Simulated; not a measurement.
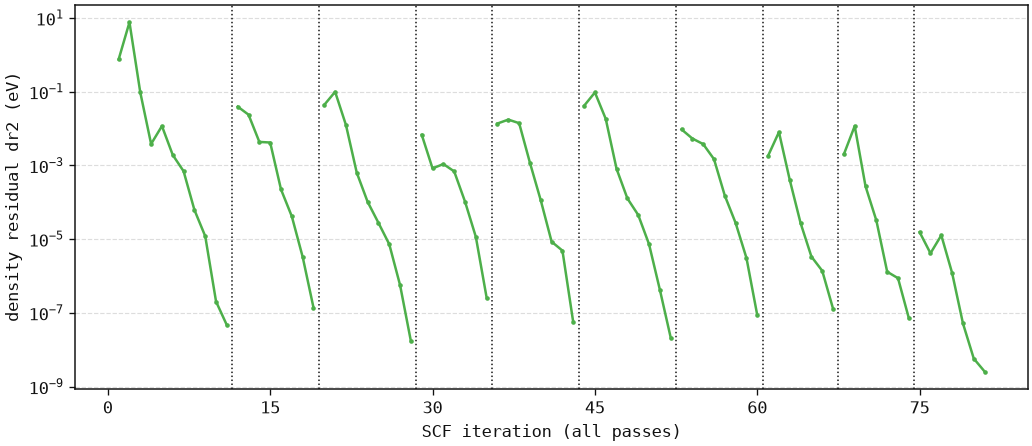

The plot shows the SCF iterations of a calculation: density residual dr2. Each stretch between dotted lines is the SCF of one geometry step of a relaxation. The starting density is a sum of atomic densities corrected by a trained network. Pass 10 re-solves the same geometry on a plane-wave basis chosen afresh for the new cell.

The run: VO2F (Cm, 4 atoms in the cell), by DFT r2SCAN, scalar-relativistic, plane waves, PAW; cutoff 500 eV, 6×6×6 k-mesh, Gaussian smearing of 0.1 eV, no spin polarisation.

> How did this run end?

Converged, in 81 iterations in all. There are 10 passes, of 11, 8, 9, 7, 8, 9, 8, 7, 7 and 7 iterations. In pass 1, the residual falls unevenly and jumps up by a factor of two or more twice on the way down. The relaxation met its thresholds.

Run time: the r2SCAN cell relaxation behind this (4 atoms in its input) took 1.9 min (wall time) on 2 threads of Arm Neoverse V2, with a peak memory of 0.73 GiB. The host was shared, so the time is rough. The program was a development build.
